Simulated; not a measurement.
# Al₂ZnO₄: crystal structure

Gahnite (Al₂ZnO₄), cubic, space group Fd3̄m (No. 227); a = 8.113 Å. This is the relaxed structure, by PBE with D4 dispersion.

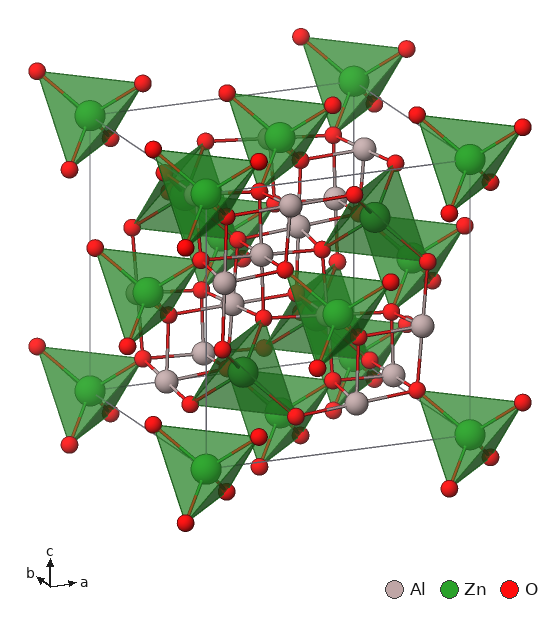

The Zn atoms sit inside the shaded polyhedra. The frame is the conventional cell. Atoms beyond the cell are drawn where they complete the neighbours of those inside.

Around each Al lie six O, at the corners of a distorted octahedron, 1.92 Å away. Each Zn has four O neighbours, 1.95 Å away, at the corners of a regular tetrahedron. The AlO₆ octahedra share edges with one another. No two ZnO₄ tetrahedra have an atom in common. Each O is bound to three Al and one Zn. Taken together, the bonds run through the whole crystal in three dimensions.

With 8 formula units in a cell of 533.9 Å³ the density is 4.56 g/cm³. The relaxed cell's volume is 1.0 % larger than the measured one.

The run (cell relaxation, PBE-D4, Al2ZnO4, 14 atoms, k-mesh 6×6×6, cutoff 420 eV) took 19 s on 4 threads of Arm Neoverse V1, shared host.
